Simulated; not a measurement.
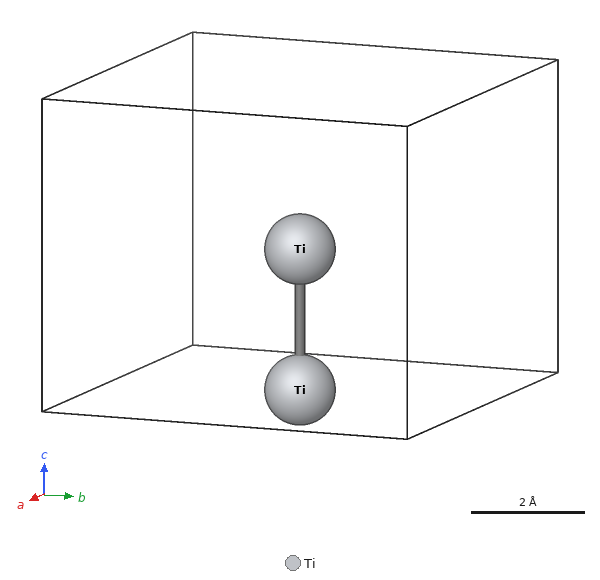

**Figure 1.** The structure as given in the input (ball-and-stick view of the cell of the calculation, with the vacuum cut short, seen slightly off an axis).

## Single-point calculation, with input and output: Ti

- system: Ti (2 atoms in the cell)
- method: DFT, revPBE, plane waves, PAW, spin-polarised

The structure derives from an entry of the Crystallography Open Database. Figures and captions count atoms from 1; the log counts them from 0 in places.

**The input**
```yaml
crystal:
  lattice:
    - [9.0, 0.0, 0.0]
    - [0.0, 9.3, 0.0]
    - [0.0, 0.0, 5.6369534169]
  atoms:
    - { symbol: Ti, position: [0.5, 0.5, 0.007675585], spin: 1.5 }
    - { symbol: Ti, position: [0.5, 0.5, 0.457324415], spin: 1.5 }
kpoints:
  mp_grid: { grid: [1, 1, 13] }
hamiltonian:
  xc: revpbe
scf:
  occupations: { method: gaussian, width: 0.05 }
output:
  forces: true
  eigenvalues: true
  stress: true
magnetization:
  spin_polarized: true
```

Launch command:
```bash
dft run input.yaml --threads 2 --pin off --max-ram 5120MiB --backend cpu --events-out ev --progress --plain --runs-dir out
```

**Log**
```
Engine: dft, x86_64-unknown-linux-gnu
Pseudopotentials: kind: paw
Pseudopotential: Ti, paw, valence charge 12, recommended cutoff 420 eV (normal), Ti.paw
Functional definition: revPBE
  parameter kappa = 1.245
  parameter beta = 0.06672455060314922
  exchange = pbe_x(kappa = kappa, mu = beta*pi^2/3)
  correlation = pbe_c(beta = beta)
Crystal: 2 atoms, lattice volume = 471.813 Å³
Basis set: ecut = 420 eV, 9275 PW (Γ), exchange–correlation on 128×128×80 points (8 copies of the dense FFT grid, shifted against one another)
Bands: 18, of which v1, the nominal top of the filled ones, is band 12 counted from 1 (11 counted from 0)
Symmetry: 8 space group operations
Space group: Pmmm (ITA 47), of the structure as read, at distance tolerance 7.8e-5 Å
Magnetic group: BNS 47.249 (UNI 347), of the structure as read, at distance tolerance 7.8e-5 Å
k-points: 7 of 13
Non-local potential: Ti, projectors of the file, l = 0: 3, l = 1: 2, l = 2: 3, l = 3: 1
PAW form: soft (Blöchl's): semilocal exchange-correlation on the pseudo side does not see the compensation charge
PAW frozen core: Ti, regenerated for the run's functional, and the local potential with it (the file was generated under x = pbe(κ = 0.804, μ = 0.2195149727645171), c = pbe(β = 0.06672455060314922))
PAW one-centre angular grid: Ti, 590 points (default); XC on 64 Gauss nodes
Initial density: superposition of atomic densities (neutral atoms: chi_scale 0, normalization atom)
Starting moments: Σ|m| = 3 μB on 2 of 2 sites
Initial wavefunctions: pseudopotential atomic-orbital guess
Functional: x = revpbe(κ = 1.245, μ = 0.2195149727645171), c = pbe(β = 0.06672455060314922)
SCF iter   1: F=—  HF=-4997.655681 eV  |F-HF|=—  |Δ(HF+E_count)|=         —  Δρ=1.83e-2 (↑1.83e-2 ↓5.98e-3)  dr2=3.50e0  dr2_m=4.57e-1  M=4.613 μB ∫|m|=4.614 μB  β_m=0.30  ethr=3.10e-3  ⟨swp⟩=6.3  Hψ=1197  notcnv=0
Mixer restart at iter 1: flushing history
preconditioner: auto → LDOS  [metal: Δε(μ)=0.042 eV  Ē_g=2.056 eV  σ=0.050 eV  W_gap=0.44  n_scr=38 (ndim 8)  ℏωp=4.8 eV  f_vac=0.664  D(μ)=7.15/eV (n_scr^D=38)]
spin=Collinear: LDOS preconditioning applied to the charge; magnetization (m = ρ↑ − ρ↓) channel mixes plain (no charge-response kernel on spin).
SCF iter   2: F=—  HF=-4998.158385 eV  |F-HF|=—  |Δ(HF+E_count)|=   5.03e-1  Δρ=1.31e-2 (↑1.31e-2 ↓7.24e-3)  dr2=9.64e-1  dr2_m=4.01e-1  M=5.373 μB ∫|m|=5.373 μB  β_m=0.53  ethr=3.10e-3  ⟨swp⟩=2.7  Hψ=509  notcnv=0  defer=12
preconditioner: auto → Resta (q_TF=auto, 1.661 Å⁻¹)  ε∞=6.9  [insulator: Δε(μ)=0.090 eV  Ē_g=1.998 eV  σ=0.050 eV  W_gap=0.69  n_scr=38 (ndim 8)  ℏωp=4.8 eV  f_vac=0.677  D(μ)=3.54/eV (n_scr^D=10)  ε∞_Penn≈6.9  vacuum switching on, ρ_ref=2.9e-4 e/Å³]
spin=Collinear: Resta preconditioning applied to the charge; magnetization (m = ρ↑ − ρ↓) channel mixes plain (no charge-response kernel on spin).
SCF iter   3: F=—  HF=-4998.437329 eV  |F-HF|=—  |Δ(HF+E_count)|=   2.79e-1  Δρ=2.95e-3 (↑2.95e-3 ↓1.73e-3)  dr2=1.36e-1  dr2_m=8.86e-3  M=5.692 μB ∫|m|=5.693 μB  β_m=0.54  ethr=3.10e-3  ⟨swp⟩=6.7  Hψ=2012  notcnv=0
automatic band count: the SCF goes on with 22 bands, as 18 were too few: the levels above may hold too much charge
SCF iter   4: F=—  HF=-4998.578524 eV  |F-HF|=—  |Δ(HF+E_count)|=   1.41e-1  Δρ=1.89e-3 (↑1.57e-3 ↓1.89e-3)  dr2=7.87e-3  dr2_m=1.11e-2  M=5.730 μB ∫|m|=5.730 μB  β_m=0.77  ethr=5.66e-4  ⟨swp⟩=2.4  Hψ=578  notcnv=0  defer=37
SCF iter   5: F=—  HF=-4998.609594 eV  |F-HF|=—  |Δ(HF+E_count)|=   3.11e-2  Δρ=8.85e-4 (↑8.85e-4 ↓7.05e-4)  dr2=1.38e-2  dr2_m=1.07e-3  M=5.869 μB ∫|m|=5.869 μB  β_m=0.78  ethr=3.28e-5  ⟨swp⟩=2.0  Hψ=509  notcnv=0  defer=37
SCF iter   6: F=—  HF=-4998.635824 eV  |F-HF|=—  |Δ(HF+E_count)|=   2.62e-2  Δρ=5.84e-4 (↑4.90e-4 ↓5.84e-4)  dr2=2.62e-3  dr2_m=1.10e-3  M=6.000 μB ∫|m|=6.000 μB  β_m=0.89  ethr=3.28e-5  ⟨swp⟩=2.5  Hψ=554  notcnv=0  defer=37
SCF iter   7: F=—  HF=-4998.639858 eV  |F-HF|=—  |Δ(HF+E_count)|=   4.03e-3  Δρ=3.04e-4 (↑1.62e-4 ↓3.04e-4)  dr2=4.75e-4  dr2_m=1.65e-4  M=6.000 μB ∫|m|=6.000 μB  β_m=0.94  ethr=1.09e-5  ⟨swp⟩=2.0  Hψ=438  notcnv=0  defer=37
SCF iter   8: F=—  HF=-4998.640863 eV  |F-HF|=—  |Δ(HF+E_count)|=   1.01e-3  Δρ=7.39e-5 (↑6.04e-5 ↓7.39e-5)  dr2=7.50e-5  dr2_m=1.41e-5  M=6.000 μB ∫|m|=6.000 μB  β_m=0.97  ethr=1.98e-6  ⟨swp⟩=2.7  Hψ=546  notcnv=0  defer=37
SCF iter   9: F=—  HF=-4998.641193 eV  |F-HF|=—  |Δ(HF+E_count)|=   3.29e-4  Δρ=8.93e-5 (↑8.93e-5 ↓6.11e-5)  dr2=7.16e-5  dr2_m=1.90e-5  M=6.000 μB ∫|m|=6.000 μB  β_m=0.97  ethr=3.13e-7  ⟨swp⟩=3.3  Hψ=553  notcnv=0  defer=37
SCF iter  10: F=—  HF=-4998.641237 eV  |F-HF|=—  |Δ(HF+E_count)|=   4.42e-5  Δρ=1.61e-5 (↑1.61e-5 ↓1.42e-5)  dr2=3.93e-6  dr2_m=4.59e-7  M=6.000 μB ∫|m|=6.000 μB  β_m=0.99  ethr=2.99e-7  ⟨swp⟩=2.4  Hψ=453  notcnv=0  defer=37
SCF iter  11: F=—  HF=-4998.641211 eV  |F-HF|=—  |Δ(HF+E_count)|=   2.58e-5  Δρ=1.27e-5 (↑1.27e-5 ↓1.11e-5)  dr2=1.38e-6  dr2_m=4.55e-7  M=6.000 μB ∫|m|=6.000 μB  β_m=0.97  ethr=1.64e-8  ⟨swp⟩=2.7  Hψ=480  notcnv=0  defer=37
SCF iter  12: F=—  HF=-4998.641213 eV  |F-HF|=—  |Δ(HF+E_count)|=   2.14e-6  Δρ=1.61e-6 (↑1.61e-6 ↓9.63e-7)  dr2=4.89e-8  dr2_m=1.54e-9  M=6.000 μB ∫|m|=6.000 μB  β_m=0.99  ethr=5.74e-9  ⟨swp⟩=2.2  Hψ=386  notcnv=0  defer=37
SCF iter  13: F=—  HF=-4998.641212 eV  |F-HF|=—  |Δ(HF+E_count)|=   9.04e-7  Δρ=3.42e-6 (↑3.42e-6 ↓1.03e-6)  dr2=9.55e-8  dr2_m=1.40e-8  M=6.000 μB ∫|m|=6.000 μB  β_m=0.99  ethr=2.04e-10  ⟨swp⟩=7.8  Hψ=1547  notcnv=0
SCF iter  14: F=-4998.641212 eV  HF=-4998.641212 eV  |F-HF|=1.49e-8  |Δ(HF+E_count)|=   6.14e-8  Δρ=4.98e-7 (↑4.98e-7 ↓9.55e-8)  dr2=1.63e-9  dr2_m=2.68e-10  M=6.000 μB ∫|m|=6.000 μB  ethr=2.04e-10  ⟨swp⟩=5.1  Hψ=1022  notcnv=0
SCF 1 converged in 14 iterations: F = -4998.641212 eV  dr2 = 1.63e-9
  greatest PAW one-centre occupation: 0.999 electrons in one spin orbital (limit 2), on the Ti atom at site 1 (counted from 0), in its partial waves of l = 0
Bands: 22, of which v1, the nominal top of the filled ones, is band 12 counted from 1 (11 counted from 0)
Symmetry: 4 space group operations
Initial density: read from a saved state, or passed on in memory by an earlier SCF of this step, an earlier step, the calling program or the single point that the run made first
Starting moments: Σ|m| = 3 μB on 2 of 2 sites; this step starts from the density that it was given
Initial wavefunctions: those read from a saved state, or passed on in memory by an earlier step or the calling program
iter 1 solved again at ethr=6.82e-12 eV; its pass at ethr=4.17e-6 eV (dr2=1.64e-9 eV) is discarded
SCF iter   1: F=—  HF=-4998.641212 eV  |F-HF|=—  |Δ(HF+E_count)|=         —  Δρ=4.99e-7 (↑4.99e-7 ↓9.54e-8)  dr2=1.64e-9  dr2_m=2.69e-10  M=6.000 μB ∫|m|=6.000 μB  ethr=6.82e-12  ⟨swp⟩=1.0  Hψ=1666  notcnv=0
preconditioner: auto → LDOS  [metal: Δε(μ)=0.037 eV  Ē_g=2.526 eV  σ=0.050 eV  W_gap=0.37  n_scr=38 (ndim 8)  ℏωp=4.8 eV  f_vac=0.692  D(μ)=6.28/eV (n_scr^D=38)]
spin=Collinear: LDOS preconditioning applied to the charge; magnetization (m = ρ↑ − ρ↓) channel mixes plain (no charge-response kernel on spin).
SCF iter   2: F=—  HF=-4998.707309 eV  |F-HF|=—  |Δ(HF+E_count)|=   6.61e-2  Δρ=5.58e-4 (↑5.58e-4 ↓3.19e-4)  dr2=6.21e-4  dr2_m=6.96e-4  M=6.000 μB ∫|m|=6.000 μB  ethr=4.17e-6  ⟨swp⟩=1.0  Hψ=1507  notcnv=0
SCF iter   3: F=—  HF=-4998.710152 eV  |F-HF|=—  |Δ(HF+E_count)|=   2.84e-3  Δρ=1.54e-4 (↑1.54e-4 ↓4.94e-5)  dr2=2.01e-4  dr2_m=1.54e-5  M=6.000 μB ∫|m|=6.000 μB  ethr=4.17e-6  ⟨swp⟩=1.0  Hψ=897  notcnv=0
SCF iter   4: F=—  HF=-4998.710105 eV  |F-HF|=—  |Δ(HF+E_count)|=   4.74e-5  Δρ=2.92e-5 (↑2.92e-5 ↓9.90e-6)  dr2=8.01e-6  dr2_m=5.13e-7  M=6.000 μB ∫|m|=6.000 μB  ethr=1.06e-6  ⟨swp⟩=1.0  Hψ=680  notcnv=0
SCF iter   5: F=—  HF=-4998.710103 eV  |F-HF|=—  |Δ(HF+E_count)|=   1.43e-6  Δρ=5.73e-6 (↑5.73e-6 ↓1.85e-6)  dr2=2.41e-7  dr2_m=3.10e-8  M=6.000 μB ∫|m|=6.000 μB  ethr=4.12e-8  ⟨swp⟩=1.0  Hψ=699  notcnv=0
SCF iter   6: F=-4998.710103 eV  HF=-4998.710103 eV  |F-HF|=6.44e-9  |Δ(HF+E_count)|=   2.37e-8  Δρ=1.07e-6 (↑1.07e-6 ↓2.40e-7)  dr2=7.98e-9  dr2_m=1.11e-9  M=6.000 μB ∫|m|=6.000 μB  ethr=4.17e-10  ⟨swp⟩=1.0  Hψ=715  notcnv=0
SCF iter   7: F=-4998.710103 eV  HF=-4998.710103 eV  |F-HF|=6.46e-9  |Δ(HF+E_count)|=  1.02e-10  Δρ=1.06e-6 (↑1.06e-6 ↓2.49e-7)  dr2=8.04e-9  dr2_m=1.09e-9  M=6.000 μB ∫|m|=6.000 μB  ethr=3.32e-11  ⟨swp⟩=1.0  Hψ=888  notcnv=0
SCF 2 converged in 7 iterations: F = -4998.710103 eV  dr2 = 8.04e-9
iter 1 solved again at ethr=3.38e-11 eV; its pass at ethr=3.10e-3 eV (dr2=8.11e-9 eV) is discarded
SCF iter   1: F=—  HF=-4998.710103 eV  |F-HF|=—  |Δ(HF+E_count)|=         —  Δρ=1.06e-6 (↑1.06e-6 ↓2.49e-7)  dr2=8.05e-9  dr2_m=1.09e-9  M=6.000 μB ∫|m|=6.000 μB  β_m=0.30  ethr=3.38e-11  ⟨swp⟩=2.2  Hψ=1306  notcnv=0
preconditioner: auto → LDOS  [metal: Δε(μ)=0.035 eV  Ē_g=2.573 eV  σ=0.050 eV  W_gap=0.37  n_scr=38 (ndim 8)  ℏωp=4.8 eV  f_vac=0.692  D(μ)=4.71/eV (n_scr^D=18)]
spin=Collinear: LDOS preconditioning applied to the charge; magnetization (m = ρ↑ − ρ↓) channel mixes plain (no charge-response kernel on spin).
SCF iter   2: F=-4998.710103 eV  HF=-4998.710103 eV  |F-HF|=1.67e-9  |Δ(HF+E_count)|=   1.12e-9  Δρ=5.54e-7 (↑5.54e-7 ↓1.92e-7)  dr2=2.25e-9  dr2_m=3.31e-10  M=6.000 μB ∫|m|=6.000 μB  ethr=3.35e-11  ⟨swp⟩=5.2  Hψ=799  notcnv=0
SCF 3 converged in 2 iterations: F = -4998.710103 eV  dr2 = 2.25e-9
k-points: 7 of 13 (time reversal used)
iter 1 solved again at ethr=2.76e-10 eV; its pass at ethr=4.17e-6 eV (dr2=6.62e-8 eV) is discarded
SCF iter   1: F=—  HF=-4998.641212 eV  |F-HF|=—  |Δ(HF+E_count)|=         —  Δρ=4.97e-7 (↑4.97e-7 ↓9.51e-8)  dr2=1.61e-9  dr2_m=2.66e-10  M=6.000 μB ∫|m|=6.000 μB  ethr=2.76e-10  ⟨swp⟩=1.0  Hψ=3366  notcnv=0
spin=Collinear: LDOS preconditioning applied to the charge; magnetization (m = ρ↑ − ρ↓) channel mixes plain (no charge-response kernel on spin).
SCF iter   2: F=—  HF=-4998.707338 eV  |F-HF|=—  |Δ(HF+E_count)|=   6.61e-2  Δρ=5.56e-4 (↑5.56e-4 ↓3.19e-4)  dr2=6.32e-4  dr2_m=6.91e-4  M=6.000 μB ∫|m|=6.000 μB  ethr=4.17e-6  ⟨swp⟩=1.0  Hψ=1510  notcnv=0
SCF iter   3: F=—  HF=-4998.710129 eV  |F-HF|=—  |Δ(HF+E_count)|=   2.79e-3  Δρ=9.33e-5 (↑9.33e-5 ↓4.29e-5)  dr2=9.23e-5  dr2_m=4.72e-6  M=6.000 μB ∫|m|=6.000 μB  ethr=4.17e-6  ⟨swp⟩=1.0  Hψ=889  notcnv=0
SCF iter   4: F=—  HF=-4998.710106 eV  |F-HF|=—  |Δ(HF+E_count)|=   2.25e-5  Δρ=3.73e-5 (↑3.73e-5 ↓9.47e-6)  dr2=1.12e-5  dr2_m=9.93e-7  M=6.000 μB ∫|m|=6.000 μB  ethr=4.76e-7  ⟨swp⟩=1.0  Hψ=690  notcnv=0
an SCF from an earlier converged SCF that another search, or another magnetic order, replaced, along what its orbitals showed of its open shells (or to have them read), with 4 of the crystal's symmetry operations given up, reached no lower state that the run goes on to. This is no proof of a minimum
Symmetry: 2 space group operations
iter 1 solved again at ethr=2.75e-10 eV; its pass at ethr=4.17e-6 eV (dr2=6.59e-8 eV) is discarded
SCF iter   1: F=—  HF=-4998.710103 eV  |F-HF|=—  |Δ(HF+E_count)|=         —  Δρ=5.49e-7 (↑5.49e-7 ↓1.90e-7)  dr2=2.21e-9  dr2_m=3.26e-10  M=6.000 μB ∫|m|=6.000 μB  ethr=2.75e-10  ⟨swp⟩=1.0  Hψ=3361  notcnv=0
spin=Collinear: LDOS preconditioning applied to the charge; magnetization (m = ρ↑ − ρ↓) channel mixes plain (no charge-response kernel on spin).
SCF iter   2: F=—  HF=-4998.709589 eV  |F-HF|=—  |Δ(HF+E_count)|=   5.15e-4  Δρ=7.15e-4 (↑7.15e-4 ↓2.38e-4)  dr2=2.33e-3  dr2_m=3.82e-4  M=6.000 μB ∫|m|=6.000 μB  ethr=4.17e-6  ⟨swp⟩=1.0  Hψ=1468  notcnv=0
SCF iter   3: F=—  HF=-4998.710182 eV  |F-HF|=—  |Δ(HF+E_count)|=   5.94e-4  Δρ=2.19e-4 (↑2.19e-4 ↓5.53e-5)  dr2=3.40e-4  dr2_m=3.30e-5  M=6.000 μB ∫|m|=6.000 μB  ethr=4.17e-6  ⟨swp⟩=1.0  Hψ=891  notcnv=0
SCF iter   4: F=—  HF=-4998.710105 eV  |F-HF|=—  |Δ(HF+E_count)|=   7.78e-5  Δρ=2.27e-5 (↑2.27e-5 ↓1.04e-5)  dr2=7.54e-6  dr2_m=4.17e-7  M=6.000 μB ∫|m|=6.000 μB  ethr=1.87e-6  ⟨swp⟩=1.0  Hψ=672  notcnv=0
an SCF along what the orbitals of the run's state read of its open shells (or to have them read: on a GPU, or by another smearing), with 6 of the crystal's symmetry operations given up, reached no lower state that the run goes on to. This is no proof of a minimum
iter 1 solved again at ethr=2.75e-10 eV; its pass at ethr=4.17e-6 eV (dr2=6.59e-8 eV) is discarded
SCF iter   1: F=—  HF=-4998.710103 eV  |F-HF|=—  |Δ(HF+E_count)|=         —  Δρ=5.49e-7 (↑5.49e-7 ↓1.90e-7)  dr2=2.21e-9  dr2_m=3.26e-10  M=6.000 μB ∫|m|=6.000 μB  ethr=2.75e-10  ⟨swp⟩=1.0  Hψ=3361  notcnv=0
spin=Collinear: LDOS preconditioning applied to the charge; magnetization (m = ρ↑ − ρ↓) channel mixes plain (no charge-response kernel on spin).
SCF iter   2: F=—  HF=-4998.708077 eV  |F-HF|=—  |Δ(HF+E_count)|=   2.03e-3  Δρ=6.93e-4 (↑5.31e-4 ↓6.93e-4)  dr2=2.63e-3  dr2_m=4.05e-4  M=6.000 μB ∫|m|=6.000 μB  ethr=4.17e-6  ⟨swp⟩=1.0  Hψ=1670  notcnv=0
SCF iter   3: F=—  HF=-4998.710217 eV  |F-HF|=—  |Δ(HF+E_count)|=   2.14e-3  Δρ=2.66e-4 (↑2.66e-4 ↓4.53e-5)  dr2=5.58e-4  dr2_m=5.88e-5  M=6.000 μB ∫|m|=6.000 μB  ethr=4.35e-6  ⟨swp⟩=1.0  Hψ=895  notcnv=0
an SCF along what the orbitals of the run's state read of its open shells (or to have them read: on a GPU, or by another smearing), with 6 of the crystal's symmetry operations given up, reached no lower state that the run goes on to. This is no proof of a minimum
SCF converged after 2 iterations
Magnetization: 6.0000 μB (15.0000 up, 9.0000 down)
Absolute magnetization: 6.0001 μB (∫|ρ↑−ρ↓|, with the PAW one-centre terms)
Spin contamination: 0.0274 ħ² per cell (⟨S²⟩ above its minimum at these occupations)
Per-site moments (μB) at R_I (Å): [(1.877060834967512, 1.0455429223278547), (1.8770608349675122, 1.0455429223278547)]
Free energy (F): -4998.710103 eV
Harris-Foulkes:  -4998.710103 eV  (|F-HF|=1.67e-9)
Internal energy: -4998.704211 eV  (E = F + TS)
E sigma→0 (E₀):  -4998.707157 eV
Entropy (-TS):   -0.005893 eV (-2.946 meV/atom)
Fermi energy:    -1.738004 eV
--- Per-component energies (eV) ---
  E_band       = -678.774318
  E_kinetic    = 541.591545
  E_local      = -5179.636387  (includes V_loc(G=0)·N_el)
  E_nonlocal   = 26.978555
  E_hartree    = 2258.509754
  E_xc         = -188.742616
  E_vxc        = -234.591275  (∫ρ·V_xc dr)
  E_paw        = -2107.256593  (= ΣΔE_a)
  E_vpaw       = -350.139944  (= ΣTr[D̂ρ^β])
  E_aug_tail   = 0.000264  (compensation charges beyond the density's cutoff)
  E_ewald      = -350.073142
  E_core_change = -0.075590  (= ΣΔE_core)
  E_smearing   = -0.005893  (= −TS)
  E_closure    = 0.000000  (closes the sum)
  Σ components = -4998.710103   (vs F -4998.710103, Δ=0.00e0)
--- Forces (eV/Å), atoms counted from 1 ---
  atom   1  Ti     0.00000000    -0.00000000     0.05021709
  atom   2  Ti     0.00000000     0.00000000    -0.05021709
  max |Σ_I F_I| component: 5.17e-26 eV/Å
--- Stress (GPa, compression-positive) ---
       -0.041890       0.000000       0.000000
        0.000000      -0.031981       0.000000
        0.000000       0.000000      -0.412266
  P = ⅓ Tr σ = -0.1620 GPa (-1.620 kbar)
--- Band table (eV; the first three rows and the last of 14) ---
  k-point 0 ↑: bands = ["-59.7534", "-59.6500", "-36.3124", "-36.0413", "-36.0401", "-35.9589", "-35.9577", "-35.6362", "-5.0368", "-3.2548", "-3.2539", "-2.8998", "-2.3531", "-2.3444", "-1.2904", "-1.2903", "-1.1246", "-1.1138", "-1.0928", "-0.4875", "-0.4868", "-0.2088"]
  k-point 1 ↑: bands = ["-59.7530", "-59.6505", "-36.3080", "-36.0408", "-36.0396", "-35.9593", "-35.9581", "-35.6409", "-4.9962", "-3.2396", "-3.2387", "-2.8811", "-2.3472", "-2.3387", "-1.2975", "-1.2970", "-1.1851", "-1.1673", "-1.1497", "-0.4325", "-0.4278", "-0.3302"]
  k-point 2 ↑: bands = ["-59.7517", "-59.6518", "-36.2956", "-36.0395", "-36.0383", "-35.9607", "-35.9595", "-35.6543", "-4.8757", "-3.1953", "-3.1944", "-2.8262", "-2.3303", "-2.3224", "-1.3776", "-1.3175", "-1.3165", "-1.2952", "-1.2830", "-0.6058", "-0.2966", "-0.2850"]
  k-point 6 ↓: bands = ["-57.8694", "-57.7868", "-34.3045", "-34.1391", "-34.1363", "-34.0792", "-34.0765", "-33.8449", "-2.3486", "-1.5733", "-0.7669", "-0.7661", "-0.5291", "-0.4330", "-0.4311", "-0.2890", "-0.2840", "0.0869", "0.3081", "0.3150", "1.8504", "1.8937"]
```

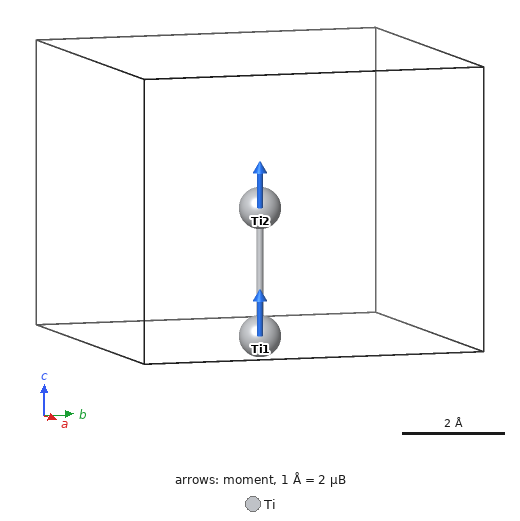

**Figure 2.** Magnetic moments of the sites as blue arrows (ball-and-stick view of the cell of the calculation, with the vacuum cut short, seen slightly off an axis; atoms are numbered from 1 in the order of the input); small moments hardly show. The run is collinear, so the axis drawn is arbitrary. Site moments: Ti1, Ti2 (1.88 μB). They are counted near the atoms and needn't add up to the moment of the cell.

**Results in brief**

| quantity | value |
| --- | --- |
| outcome | converged |
| electrons treated | 24 |
| free energy | −4998.7101 eV |
| Fermi energy | −1.738 eV |
| gap on the k-point mesh | none (metallic) |
| net moment of the cell | 6.00 μB |
| integrated absolute moment | 6.00 μB |
| largest force (length of the vector) | 0.050 eV/Å |
| hardware | 2 threads of Intel Xeon @ 2.50GHz (Skylake/Cascade Lake), 32 GiB of memory available, shared host |
| wall time | 77 s (CPU time 2.5 min) |
| peak memory | 0.89 GiB |

**Notes**

Settings chosen away from the usual ones: hamiltonian.xc set to revpbe (from r2scan); basis.ecutwfc removed.
